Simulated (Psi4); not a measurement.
# doublet [H2O2]+ at 3 levels

Wanted: a comparison of 3 runs (UHF/3-21G, UB3LYP/6-31G*) of doublet [H2O2]+. 

Program for the calculation: Psi4 1.11.

**Experimental background.**

Hydrogen peroxide is a twisted chain in which a single O–O bond joins two hydroxyl groups turned out of a common plane. In the gas the O–O bond is 1.4518 ± 0.0006 Å long and the O–H bond 0.962 ± 0.001 Å, with an H–O–O angle of 100.0 ± 0.1° and a dihedral angle of 113.7 ± 0.2° [2]. These are equilibrium parameters, fitted to the rotational constants of HOOH, HOOD and DOOD after coupled-cluster corrections for vibration [2]. They can be compared directly with a computed minimum, though they are not wholly independent of theory.

The measured rotational constants describe the vibrating molecule. For the ground state of HOOH, A, B and C are 301730.35, 26168.41 and 25158.11 MHz, and for DOOD 165084.51, 23328.73 and 22018.50 MHz, all quoted from earlier work [2]. Vibrational averaging places them below the constants of the static equilibrium structure, so a calculation at the minimum should give larger ones.

The two hydroxyl groups can also tunnel through the trans barrier between mirror-image forms, which splits the ground state. In HOOD, studied by submillimetre and far-infrared spectroscopy in a flowing gas of mixed isotopologues at room temperature, the splitting is 173461.54 ± 0.02 MHz [2], or roughly 6 cm⁻¹. The fit includes interaction between the two sublevels and gives each its own constants: A, B and C are 212836.71, 24848.38 and 23397.99 MHz in the lower, and 212665.34, 24812.97 and 23447.92 MHz in the upper, with fit uncertainties below 0.1 MHz [2]. A static calculation has no such splitting; it appears only when the torsional motion is solved on the potential. It also depends strongly on isotope, and in HOOH is roughly twice as large.

The infrared bands belong to H₂O₂ in ices and are doubtful as frequencies of the free molecule. After electron-irradiated water ice had been warmed to 170 K and most of the water had sublimed, the residue showed the asymmetric bend at 1389 cm⁻¹, the symmetric bend at 1454 cm⁻¹ and their combination at 2848 cm⁻¹ [3]. In the crystalline water ice at 12 K the combination band lay at 2851 ± 2 cm⁻¹ and was about 45 cm⁻¹ wide [3]. Hydrogen bonding stiffens the bends, the asymmetric one most, and so puts them well above their gas-phase positions. H₂¹⁸O₂, formed at 10 K in an ice grown from acetylene, ¹⁸O₂ and hydrogen atoms, absorbed at 832 and 1384 cm⁻¹ in reflection–absorption spectra [1]; the lower band is probably the O–O stretch.

Sources

[1] "Formation of complex molecules in translucent clouds: Acetaldehyde, vinyl alcohol, ketene, and ethanol via nonenergetic processing of C2H2 ice" (2020, arXiv:2002.06971)
[2] "Accidental Interaction in the Torsional Spectrum of Singly Deuterated Hydrogen Peroxide HOOD" (2021, arXiv:2105.09186)
[3] "Formation of Hydrogen, Oxygen, and Hydrogen Peroxide in Electron Irradiated Crystalline Water Ice" (2005, arXiv:astro-ph/0511548)

This is context; the session makes no direct comparison.

## 1. The structure to begin with

[H2O2]+: 4 atoms, total charge +1, spin state doublet. SMILES of the parent species: `OO`. The coordinates come from a PBE0-D4/def2-TZVP relaxation. That shape belongs to the parent species and isn't relaxed for this state.

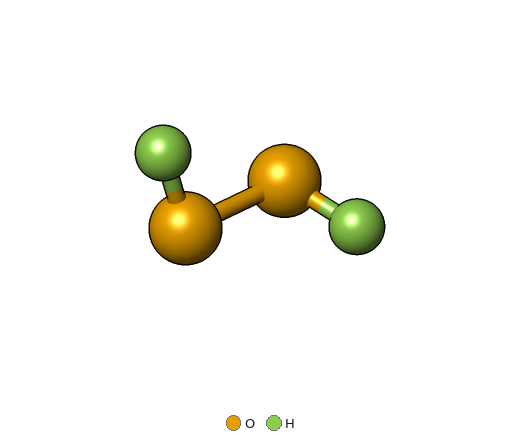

The structure, seen from a chosen angle (oxygen amber, hydrogen green).

## 2. The energy at UHF/3-21G (run 1)

Contents of h2o2.json:

```json
{
  "schema_name": "qcschema_input",
  "schema_version": 1,
  "molecule": {
    "schema_name": "qcschema_molecule",
    "schema_version": 2,
    "symbols": ["O", "O", "H", "H"],
    "geometry": [-0.91991868, -1.09811985, 0.05782562, 0.09127377, 1.37647651, 0.39098434, 0.35224495, -2.11082408, 0.88325799, 0.47639996, 1.8326564, -1.33206795],
    "molecular_charge": 1,
    "molecular_multiplicity": 2,
    "fix_symmetry": "c1",
    "fix_com": true,
    "fix_orientation": true
  },
  "driver": "energy",
  "model": {
    "method": "scf",
    "basis": "3-21G"
  },
  "keywords": {
    "reference": "uhf",
    "puream": true,
    "e_convergence": 1e-09,
    "d_convergence": 1e-08,
    "scf_type": "pk",
    "maxiter": 200
  }
}
```

On the command line:

```
$ psi4 --qcschema h2o2.json -n 1 --memory 1600MB
```

stdout:

```text
[...]
  Running in c1 symmetry.
[...]
  Nuclear repulsion =   37.283118750301384
[...]
  Multiplicity = 2
[...]
  Nalpha       = 9
  Nbeta        = 8
[...]
    Number of basis functions: 22
[...]
   @UHF iter   1:  -149.48108730665692   -2.90844e-01   1.46211e-02 ADIIS/DIIS
[...]
   @UHF iter  22:  -149.53499631354120    1.05160e-12   5.41703e-09 DIIS
[...]
   @S^2 Observed:                7.585655560E-01
[...]
    Orbital Energies [Eh]
    ---------------------
    Alpha Occupied:
       1A    -21.014660     2A    -21.014652     3A     -1.950310
       4A     -1.659890     5A     -1.161732     6A     -1.126690
       7A     -1.054046     8A     -0.967533     9A     -0.938499
    Alpha Virtual:
      10A     -0.152787    11A     -0.054086    12A     -0.003630
      13A      0.852537    14A      0.866720    15A      1.240837
      16A      1.299938    17A      1.430731    18A      1.535235
      19A      1.565405    20A      1.616848    21A      2.477570
      22A      2.947267
[...]
  @UHF Final Energy:  -149.53499631354120
   => Energetics <=
    Nuclear Repulsion Energy =             37.2831187503013837
    One-Electron Energy =                -273.3843701181952497
    Two-Electron Energy =                  86.5662550543526663
    Total Energy =                       -149.5349963135411997
  UHF NO Occupations:
  HONO-2 :    7  A 1.9994881
  HONO-1 :    8  A 1.9966198
[...]
 Multipole Moments:
 ------------------------------------------------------------------------------------
     Multipole            Electronic (a.u.)      Nuclear  (a.u.)        Total (a.u.)
 ------------------------------------------------------------------------------------
 L = 1.  Multiply by 2.5417464519 to convert [e a0] to [Debye]
 Dipole X            :          6.2476203           -5.8005144            0.4471060
 Dipole Y            :         -2.0987401            1.9486856           -0.1500545
 Dipole Z            :         -3.3838066            3.1416697           -0.2421369
 Magnitude           :                                                    0.5301419
[...]
```

The result, in JSON:

```text
{
 "driver": "energy",
 "model": {
  "method": "scf",
  "basis": "3-21G"
 },
 "success": true,
 "return_result": -149.5349963135412,
 "properties": {
  "calcinfo_nbasis": 22,
  "calcinfo_nmo": 22,
  "calcinfo_nalpha": 9,
  "calcinfo_nbeta": 8,
  "calcinfo_natom": 4,
  "nuclear_repulsion_energy": 37.283118750301384,
  "return_energy": -149.5349963135412,
  "scf_one_electron_energy": -273.38437011819525,
  "scf_two_electron_energy": 86.56625505435267,
  "scf_dipole_moment": [0.4471059799058059, -0.15005454235400628, -0.2421368950283238],
  "scf_total_energy": -149.5349963135412,
  "scf_iterations": 22
 }
}
```

Run time: 1.2 s. Hardware: 1 thread of Intel Xeon 6975P-C (Granite Rapids), shared host; peak memory 0.18 GiB.

## 3. Energy and gradient at UB3LYP/6-31G(d) (spherical functions) (run 2)

Contents of h2o2.dat:

```
memory 1600 MB

molecule geom {
  1 2
  O     -0.486800    -0.581100     0.030600
  O      0.048300     0.728400     0.206900
  H      0.186400    -1.117000     0.467400
  H      0.252100     0.969800    -0.704900
  units angstrom
  symmetry c1
  no_reorient
  no_com
}

set globals {
  basis                6-31G*
  reference            uks
  puream               true
  e_convergence        1e-09
  d_convergence        1e-08
  scf_type             pk
  dft_radial_points    99
  dft_spherical_points 590
  maxiter              200
}

result, w = gradient("b3lyp", return_wfn=True)
```

On the command line:

```
$ psi4 h2o2.dat h2o2.out -n 1
```

h2o2.out:

```text
[...]
  Running in c1 symmetry.
[...]
  Nuclear repulsion =   37.283118773714371
[...]
  Multiplicity = 2
[...]
  Nalpha       = 9
  Nbeta        = 8
[...]
    Number of basis functions: 32
[...]
   @UKS iter   1:  -151.09952721440695    3.18026e-02   6.17306e-03 ADIIS/DIIS
[...]
   @UKS iter  11:  -151.11664902865559   -3.12639e-13   3.88809e-09 DIIS
[...]
   @S^2 Observed:                7.529012747E-01
[...]
    Orbital Energies [Eh]
    ---------------------
    Alpha Occupied:
       1A    -19.654825     2A    -19.654798     3A     -1.558720
       4A     -1.319927     5A     -0.952092     6A     -0.893041
       7A     -0.853104     8A     -0.730218     9A     -0.728399
    Alpha Virtual:
      10A     -0.368109    11A     -0.226059    12A     -0.188232
      13A      0.430220    14A      0.430856    15A      0.464195
      16A      0.476914    17A      0.582680    18A      0.598956
      19A      0.674577    20A      0.692554    21A      0.941790
      22A      1.058471    23A      1.109387    24A      1.133311
      25A      1.257340    26A      1.408424    27A      1.597271
[...]
  @UKS Final Energy:  -151.11664902865559
   => Energetics <=
    Nuclear Repulsion Energy =             37.2831187737143708
    One-Electron Energy =                -274.9507190073802576
    Two-Electron Energy =                 100.6489477668008305
    DFT Exchange-Correlation Energy =     -14.0979965617905272
    Empirical Dispersion Energy =           0.0000000000000000
    VV10 Nonlocal Energy =                  0.0000000000000000
    Total Energy =                       -151.1166490286555870
[...]
 Multipole Moments:
 ------------------------------------------------------------------------------------
     Multipole            Electronic (a.u.)      Nuclear  (a.u.)        Total (a.u.)
 ------------------------------------------------------------------------------------
 L = 1.  Multiply by 2.5417464519 to convert [e a0] to [Debye]
 Dipole X            :          6.1246255           -5.8005143            0.3241111
 Dipole Y            :         -2.0574645            1.9486856           -0.1087789
 Dipole Z            :         -3.3171997            3.1416697           -0.1755300
 Magnitude           :                                                    0.3843067
[...]
  -Total Gradient:
     Atom            X                  Y                   Z
    ------   -----------------  -----------------  -----------------
       1       -0.007893743144    -0.070254065135     0.033920818506
       2        0.004081684107     0.071537880981    -0.031850890347
       3       -0.011819112242     0.021468008820    -0.040081757453
       4        0.015631041342    -0.022751781100     0.038011898181
[...]
```

Run time: 5.4 s. Hardware: 1 thread of Intel Xeon 6975P-C (Granite Rapids), shared host; peak memory 0.42 GiB.

## 4. Energy and gradient at UB3LYP/6-31G(d) (Cartesian functions) (run 3)

Contents of run.py:

```python
import numpy as np
from ase.calculators.psi4 import Psi4
from ase import Atoms

mol = Atoms(['O', 'O', 'H', 'H'], positions=[
    [-0.486800, -0.581100, 0.030600],
    [0.048300, 0.728400, 0.206900],
    [0.186400, -1.117000, 0.467400],
    [0.252100, 0.969800, -0.704900],
])
calc = Psi4(atoms=mol, method='b3lyp', basis='6-31G*', memory='1600MB', num_threads=1, charge=1, multiplicity=2, label='calc', reference='uks')
calc.psi4.set_options({'puream': False, 'e_convergence': 1e-09, 'd_convergence': 1e-08, 'scf_type': 'pk', 'dft_radial_points': 99, 'dft_spherical_points': 590, 'maxiter': 200})
mol.calc = calc

forces = mol.get_forces()
print(f'energy: {mol.get_potential_energy():.6f} eV')
print('forces / eV A^-1')
print(np.round(forces, 5))
```

On the command line:

```
$ python run.py
```

calc.dat:

```text
[...]
  Running in c1 symmetry.
[...]
  Nuclear repulsion =   37.283118773714371
[...]
  Multiplicity = 2
[...]
  Nalpha       = 9
  Nbeta        = 8
[...]
    Number of basis functions: 34
[...]
   @UKS iter   1:  -151.10235307334375    2.91862e-02   5.88948e-03 ADIIS/DIIS
[...]
   @UKS iter  11:  -151.11958834498512   -5.11591e-13   3.67545e-09 DIIS
[...]
   @S^2 Observed:                7.529052903E-01
[...]
    Orbital Energies [Eh]
    ---------------------
    Alpha Occupied:
       1A    -19.663560     2A    -19.663469     3A     -1.558970
       4A     -1.320012     5A     -0.952051     6A     -0.893182
       7A     -0.853179     8A     -0.730491     9A     -0.728580
    Alpha Virtual:
      10A     -0.368348    11A     -0.226373    12A     -0.188787
      13A      0.429181    14A      0.430487    15A      0.450491
      16A      0.459993    17A      0.558939    18A      0.589984
      19A      0.638404    20A      0.689972    21A      0.824357
      22A      0.948492    23A      1.105438    24A      1.112462
      25A      1.254591    26A      1.406681    27A      1.594778
[...]
  @UKS Final Energy:  -151.11958834498512
   => Energetics <=
    Nuclear Repulsion Energy =             37.2831187737143708
    One-Electron Energy =                -274.9298123017954936
    Two-Electron Energy =                 100.6116258676537285
    DFT Exchange-Correlation Energy =     -14.0845206845577415
    Empirical Dispersion Energy =           0.0000000000000000
    VV10 Nonlocal Energy =                  0.0000000000000000
    Total Energy =                       -151.1195883449851181
[...]
 Multipole Moments:
 ------------------------------------------------------------------------------------
     Multipole            Electronic (a.u.)      Nuclear  (a.u.)        Total (a.u.)
 ------------------------------------------------------------------------------------
 L = 1.  Multiply by 2.5417464519 to convert [e a0] to [Debye]
 Dipole X            :         -0.0842215            0.7731780            0.6889565
 Dipole Y            :          0.0282935           -0.2596362           -0.2313427
 Dipole Z            :          0.0456310           -0.4187680           -0.3731370
 Magnitude           :                                                    0.8169527
[...]
  -Total Gradient:
     Atom            X                  Y                   Z
    ------   -----------------  -----------------  -----------------
       1       -0.008145115834    -0.070119362554     0.033759738327
       2        0.004035265621     0.071503128706    -0.031528515869
       3       -0.011584442685     0.021410145902    -0.039999120456
       4        0.015694162938    -0.022793868478     0.037767966912
[...]
```

Standard output:

```text
energy: -4112.173454 eV
forces / eV A^-1
[[ 0.41884  3.60568 -1.736  ]
 [-0.2075  -3.67684  1.62126]
 [ 0.5957  -1.10095  2.05684]
 [-0.80703  1.17211 -1.94211]]
```

Wall time 5.7 s (1 thread of Intel Xeon 6975P-C (Granite Rapids), shared host); peak memory 0.44 GiB.

## 5. All runs side by side

```csv
run,level,task,integration grid,energy (Eh),HOMO energy (eV),LUMO energy (eV),⟨S²⟩,wall time
1,UHF/3-21G,energy,–,-149.534996,-22.31,-9.79,0.759,1.2 s
2,UB3LYP/6-31G* (spherical functions),gradient,99 radial × 590 angular,-151.116649,-18.72,-15.15,0.753,5.4 s
3,UB3LYP/6-31G* (Cartesian functions),gradient,99 radial × 590 angular,-151.119588,-18.73,-15.16,0.753,5.7 s
```

## 6. Outcome

| quantity | value |
| --- | --- |
| run 3: total energy | -151.11959 Eh |
| run 3: HOMO energy (highest over α and β) | -18.73 eV |
| run 3: LUMO energy (lowest over α and β) | -15.16 eV |
| run 3: ⟨S²⟩ | 0.753 |
| run 3: largest force on an atom | 4.024 eV/Å |

All runs together took 12 s, the longest 5.7 s.
